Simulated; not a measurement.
**SbH (singlet): one geometry, many settings at distance Sb1–H2 = 2.045 Å**

What do other methods and options give for SbH (singlet) at this geometry, and how long do they take?

Method: the settings change from run to run; program: unnamed code, Gaussian basis.

22 further runs of the same task are left out: 18 that didn't finish, 4 set aside as unsound or not needed.

## (1) The geometry

The geometry derives from a PBE0/def2-TZVP stationary point (not a proven minimum). One bond is set to the value named and the two fragments are kept rigid. No spin-orbit coupling is included. Elements past krypton take def2 core potentials.

2 atoms, charge 0, spin multiplicity 1.

Atoms are counted from 1 here; the program's logs count them from 0.

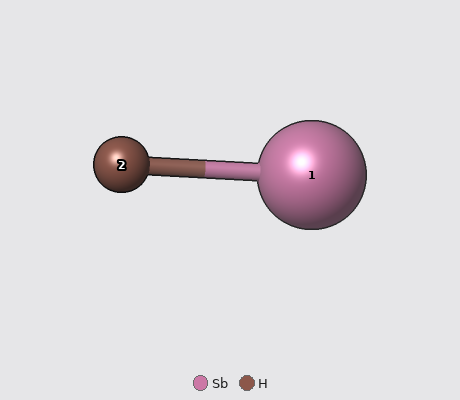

The structure; antimony pink, hydrogen brown; atoms are numbered from 1 in the order of the file.

## (2) CCSD(T) on RHF/def2-SVP

Input file in.yaml:

```yaml
crystal:
  periodic: [false, false, false]
  atoms:
    - {symbol: Sb, position_ang: [0.000000, 0.000000, 0.000000]}
    - {symbol: H, position_ang: [0.000000, 0.000000, 2.045000]}
basis:
  gaussian: {orbitals: def2-SVP}
magnetization: {spin_polarized: false}
correlation: {method: ccsd_t, electrons: all, diis_vectors: 2}
```

Command:

```bash
> dft run in.yaml --threads 1 --pin off --events-out ev --progress --plain --max-ram 2393MiB
```

What it wrote, shortened:

```text
Functional definition: HF
  name "HF"
  cite "Fock, Z. Phys. 61, 126 (1930) doi:10.1007/BF01340294"
  parent pbe
[...]
385 factors; integrals over basis functions are off by at most 8.0e-4 eV
[...]
mean field -6523.77582184 eV, -239.7443394786 hartree, gradient 4.6e-6 eV, S^2 0.000000; 2 other end points of the search recorded, 0 dependent functions left out; unrestricted orbitals would lower it
unrestricted determinant -6525.07692582 eV, -239.7921541681 hartree, S^2 1.0220
reference -6523.77582184 eV, -239.7443394786 hartree; 12, 12 occupied and 19, 19 virtual orbitals, 385 factors
second order -3.00670225 eV of doubles, -0.00000000 eV of singles
cycle   1  -3.40366009 eV  change   -4.0e-1 eV  update   7.1e-2
[...]
cycle  15  -3.75934783 eV  change    1.9e-5 eV  update   1.4e-5
perturbative correction -0.18614928 eV, -0.0068408600 hartree
Total energy: -6527.72131895 eV, -239.8893338230 hartree
```

Run time: 0.69 s. Hardware: 1 thread of Arm Neoverse V1, shared host.

From the report: correlation -3.9455 eV; T1 0.008; largest double amplitude 0.39.

## (3) MRCISD+Q(4,6)/def2-SVP

Input file in.yaml:

```yaml
crystal:
  periodic: [false, false, false]
  atoms:
    - {symbol: Sb, position_ang: [0.000000, 0.000000, 0.000000]}
    - {symbol: H, position_ang: [0.000000, 0.000000, 2.045000]}
basis:
  gaussian: {orbitals: def2-SVP}
correlation: {method: fic_mrcisd_q, electrons: outside_noble_gas, active_space: {window: {electrons: 4, orbitals: 6}}}
```

The command is unchanged.

What it wrote, shortened:

```text
Functional definition: HF
  name "HF"
  cite "Fock, Z. Phys. 61, 126 (1930) doi:10.1007/BF01340294"
  parent pbe
[...]
385 factors; integrals over basis functions are off by at most 8.0e-4 eV
[...]
mean field -6523.77582184 eV, -239.7443394786 hartree, gradient 4.6e-6 eV, S^2 0.000000; 2 other end points of the search recorded, 0 dependent functions left out; unrestricted orbitals would lower it
reference -6523.77582184 eV, -239.7443394786 hartree; 12, 12 occupied and 19, 19 virtual orbitals, 385 factors
state -6525.17338358 eV, -239.7956989253 hartree
contracted CI cycle   1: correlation 0.00000000 eV, 0.0000000000 hartree, residual 8.35e0 eV
contracted CI cycle   2: correlation -1.60840506 eV, -0.0591077957 hartree, residual 1.73e0 eV
contracted CI cycle   3: correlation -1.67507569 eV, -0.0615578963 hartree, residual 4.47e-1 eV
contracted CI cycle   4: correlation -1.67918653 eV, -0.0617089666 hartree, residual 1.57e-1 eV
[...]
contracted CI cycle   3: correlation -1.72756407 eV, -0.0634868087 hartree, residual 5.22e-1 eV
contracted CI cycle   4: correlation -1.73256868 eV, -0.0636707245 hartree, residual 1.70e-1 eV
contracted CI cycle   5: correlation -1.73315538 eV, -0.0636922856 hartree, residual 4.69e-2 eV
contracted CI cycle   6: correlation -1.73319575 eV, -0.0636937688 hartree, residual 1.30e-2 eV
contracted CI cycle   7: correlation -1.73319895 eV, -0.0636938866 hartree, residual 4.31e-3 eV
contracted CI cycle   8: correlation -1.73319928 eV, -0.0636938986 hartree, residual 1.29e-3 eV
contracted CI cycle   9: correlation -1.73319931 eV, -0.0636938998 hartree, residual 3.75e-4 eV
state -6525.13783630 eV, -239.7943925867 hartree; corrected -6526.95408907 eV, -239.8611386450 hartree
state -6525.13783630 eV, -239.7943925867 hartree; corrected -6526.95408907 eV, -239.8611386450 hartree
WARN: the results are in doubt because another end's mean lies 0.036 eV lower, and its corrected mean 0.022 eV higher
Total energy: -6526.95408907 eV, -239.8611386450 hartree
In doubt: another end's mean lies 0.036 eV lower, and its corrected mean 0.022 eV higher
```

Run time: 3.6 s. Hardware: 1 thread of Arm Neoverse V1, shared host.

From the report: 56 determinants; active occupations 1.92, 1.00, 1.00, 0.07, 0.00, 0.00. Mind the lines of doubt at the end of the log.

## (4) CISD/def2-SVP

Input file in.yaml:

```yaml
crystal:
  periodic: [false, false, false]
  atoms:
    - {symbol: Sb, position_ang: [0.000000, 0.000000, 0.000000]}
    - {symbol: H, position_ang: [0.000000, 0.000000, 2.045000]}
basis:
  gaussian: {orbitals: def2-SVP, fitting: {mean_field: def2-universal-jkfit}}
correlation: {active_space: {ras: {orbitals: [3, 0, 19], electrons: 6, max_holes: 2, max_particles: 2}, fixed_orbitals: true}}
output: {forces: true}
```

Launched as before.

What it wrote:

```text
Functional definition: HF
  name "HF"
  cite "Fock, Z. Phys. 61, 126 (1930) doi:10.1007/BF01340294"
  parent pbe
  exchange = exact_x
  correlation = 0
236 factors; integrals over basis functions are off by at most 4.9e-1 eV
mean field evaluation 1: about -6523.6398 eV, gradient 4.9e0 eV
mean field evaluation 2: about -6523.7661 eV, gradient 1.4e0 eV
mean field evaluation 4: about -6523.7765 eV, gradient 6.2e-2 eV
mean field evaluation 8: about -6523.7763 eV, gradient 2.1e-1 eV
mean field -6523.77653933 eV, -239.7443658458 hartree, gradient 9.7e-7 eV, S^2 0.000000; 2 other end points of the search recorded, 0 dependent functions left out
reference -6523.77653933 eV, -239.7443658458 hartree; 12, 12 occupied and 19, 19 virtual orbitals, 236 factors
state -6526.43860463 eV, -239.8421949411 hartree
the calculation of the forces begins
Total energy: -6526.43860463 eV, -239.8421949411 hartree
Atom 0 at     0.000000     0.000000     0.000000 Å, force     0.000000     0.000000     2.361527 eV/Å
Atom 1 at     0.000000     0.000000     2.045000 Å, force    -0.000000    -0.000000    -2.361527 eV/Å
Dipole moment:     0.000000     0.000000    -0.163444 e Å
```

Wall time 0.42 s (1 thread of Arm Neoverse V1, shared host).

From the report: 1,256 determinants.

## (5) MP2 on UHF/def2-SVP

Input file in.yaml:

```yaml
crystal:
  periodic: [false, false, false]
  atoms:
    - {symbol: Sb, position_ang: [0.000000, 0.000000, 0.000000]}
    - {symbol: H, position_ang: [0.000000, 0.000000, 2.045000]}
basis:
  gaussian: {orbitals: def2-SVP}
magnetization: {spin_polarized: true, initial_magnetization: 0}
correlation: {method: mp2, electrons: all}
accuracy: high
output: {forces: true}
```

Launched as before.

What it wrote, shortened:

```text
Functional definition: HF
  name "HF"
  cite "Fock, Z. Phys. 61, 126 (1930) doi:10.1007/BF01340294"
  parent pbe
[...]
677 factors; integrals over basis functions are off by at most 2.8e-9 eV
[...]
mean field -6525.07694799 eV, -239.7921549825 hartree, gradient 3.3e-8 eV, S^2 1.021982; 9 other end points of the search recorded, 0 dependent functions left out
reference -6525.07694799 eV, -239.7921549825 hartree; 12, 12 occupied and 19, 19 virtual orbitals, 677 factors
second order -2.66461433 eV of doubles, -0.00000000 eV of singles
[...]
Total energy: -6527.74156231 eV, -239.8900777529 hartree
Atom 0 at     0.000000     0.000000     0.000000 Å, force     0.000000     0.000000     2.594954 eV/Å
Atom 1 at     0.000000     0.000000     2.045000 Å, force    -0.000000     0.000000    -2.594954 eV/Å
Dipole moment:     0.000000     0.000000    -0.160348 e Å
```

Run time: 1.5 s. Hardware: 1 thread of Arm Neoverse V1, shared host.

From the report: ⟨S²⟩ of the determinant 1.022 (pure singlet: 0.00). The determinant is far from a pure spin state, so its energy mixes those of several spin states (harmless only where they are near-degenerate, as at dissociation).

## (6) CCSDT on RHF/def2-SVP

Input file in.yaml:

```yaml
crystal:
  periodic: [false, false, false]
  atoms:
    - {symbol: Sb, position_ang: [0.000000, 0.000000, 0.000000]}
    - {symbol: H, position_ang: [0.000000, 0.000000, 2.045000]}
basis:
  gaussian: {orbitals: def2-SVP}
magnetization: {spin_polarized: false}
correlation: {method: ccsdt, electrons: valence}
accuracy: high
```

Launched as before.

What it wrote, shortened:

```text
Functional definition: HF
  name "HF"
  cite "Fock, Z. Phys. 61, 126 (1930) doi:10.1007/BF01340294"
  parent pbe
[...]
677 factors; integrals over basis functions are off by at most 2.8e-9 eV
[...]
mean field -6523.77584248 eV, -239.7443402369 hartree, gradient 5.6e-8 eV, S^2 0.000000; 2 other end points of the search recorded, 0 dependent functions left out; unrestricted orbitals would lower it
[...]
unrestricted determinant -6525.07694799 eV, -239.7921549825 hartree, S^2 1.0220
4 core orbitals not correlated: weight in the atoms' cores, before any rotation towards them, 1.000 or more for the frozen orbitals, at most 0.000 for the correlated occupied ones
reference -6523.77584248 eV, -239.7443402369 hartree; 8, 8 occupied and 19, 19 virtual orbitals, 677 factors
second order -2.61697351 eV of doubles, -0.00000000 eV of singles
cycle   1  -3.03672100 eV  change   -4.2e-1 eV  update   7.5e-2
[...]
cycle  28  -3.70227763 eV  change  -6.9e-10 eV  update  1.0e-10
WARN: these amplitudes may be one of several solutions (largest doubles amplitude 0.96, level shift 0.00 eV)
Total energy: -6527.47812010 eV, -239.8803964302 hartree
```

It took 4.7 s on 1 thread of Arm Neoverse V1, shared host.

From the report: correlation -3.7023 eV; T1 0.009; largest double amplitude 0.96. The report flags that the cluster equations may have other roots.

## (7) BCCD on UHF/def2-TZVP

Input file in.yaml:

```yaml
crystal:
  periodic: [false, false, false]
  atoms:
    - {symbol: Sb, position_ang: [0.000000, 0.000000, 0.000000]}
    - {symbol: H, position_ang: [0.000000, 0.000000, 2.045000]}
basis:
  gaussian: {orbitals: def2-TZVP}
magnetization: {spin_polarized: true, initial_magnetization: 0}
correlation: {method: bccd, electrons: outside_noble_gas}
accuracy: high
scf: {lower_state_search: light}
output: {forces: true}
```

Launched as before.

What it wrote, shortened:

```text
Functional definition: HF
  name "HF"
  cite "Fock, Z. Phys. 61, 126 (1930) doi:10.1007/BF01340294"
  parent pbe
[...]
971 factors; integrals over basis functions are off by at most 2.6e-9 eV
[...]
mean field -6525.30637752 eV, -239.8005863625 hartree, gradient 1.4e-8 eV, S^2 1.029727; 10 other end points of the search recorded, 0 dependent functions left out
determinant -6525.30637752 eV, -239.8005863625 hartree, with singles and doubles -6528.23480377 eV, -239.9082040419 hartree
determinant -6522.59826378 eV, -239.7010650182 hartree, with singles and doubles -6525.18914239 eV, -239.7962780509 hartree
9 core orbitals not correlated: weight in the atoms' cores, before any rotation towards them, 1.000 or more for the frozen orbitals, at most 0.000 for the correlated occupied ones
reference -6525.30637752 eV, -239.8005863625 hartree; 3, 3 occupied and 44, 44 virtual orbitals, 971 factors
second order -2.18359239 eV of doubles, -0.00000000 eV of singles
cycle   1  -2.90188289 eV  change   -1.1e-1 eV  update   1.8e-2
[...]
cycle  27  -2.92399020 eV  change  -2.9e-10 eV  update  6.8e-10
WARN: the results are in doubt because among natural orbitals full CI differs from the method by +0.731 eV
[...]
Total energy: -6528.23036773 eV, -239.9080410205 hartree
Atom 0 at     0.000000     0.000000     0.000000 Å, force     0.000000     0.000000     2.284010 eV/Å
Atom 1 at     0.000000     0.000000     2.045000 Å, force    -0.000000    -0.000000    -2.284010 eV/Å
Dipole moment:    -0.000000    -0.000000    -0.146694 e Å
In doubt: among natural orbitals full CI differs from the method by +0.731 eV
```

Run time: 15 s. Hardware: 1 thread of Arm Neoverse V1, shared host; peak memory 0.37 GiB.

From the report: ⟨S²⟩ of the determinant 1.030 (pure singlet: 0.00); correlation -2.9240 eV; largest double amplitude 0.25. The determinant is far from a pure spin state, so its energy mixes those of several spin states (harmless only where they are near-degenerate, as at dissociation). Mind the lines of doubt at the end of the log.

## (8) All runs side by side

Where basis and cores are those of an earlier FCI/def2-SVP run (-6526.9264 eV), and the state is the same kind, the miss against it is given. † marks a result that the program doubts.

```
                   level         correlated  functions  energy (eV)  from FCI (meV)    time
 CCSD(T) on RHF/def2-SVP                all         31   -6527.7213                  0.69 s
MRCISD+Q(4,6)/def2-SVP †  outside noble gas         31   -6526.9541           -27.7   3.6 s
           CISD/def2-SVP  outside noble gas         31   -6526.4386           487.8  0.42 s
     MP2 on UHF/def2-SVP                all         31   -6527.7416                   1.5 s
 CCSDT on RHF/def2-SVP †            valence         31   -6527.4781                   4.7 s
 BCCD on UHF/def2-TZVP †  outside noble gas         56   -6528.2304                    15 s
```

## (9) Results

```
quantity                          value
    runs                              6
quickest          CISD/def2-SVP, 0.42 s
 slowest  BCCD on UHF/def2-TZVP †, 15 s
```

Total energies in different bases, with other cores or another treatment of relativity can't be set against each other. BCCD on UHF/def2-TZVP † took 36 times as long as CISD/def2-SVP; the jobs differ in more than the method. Among the correlated runs with a miss given, it spans -28 to +488 meV.
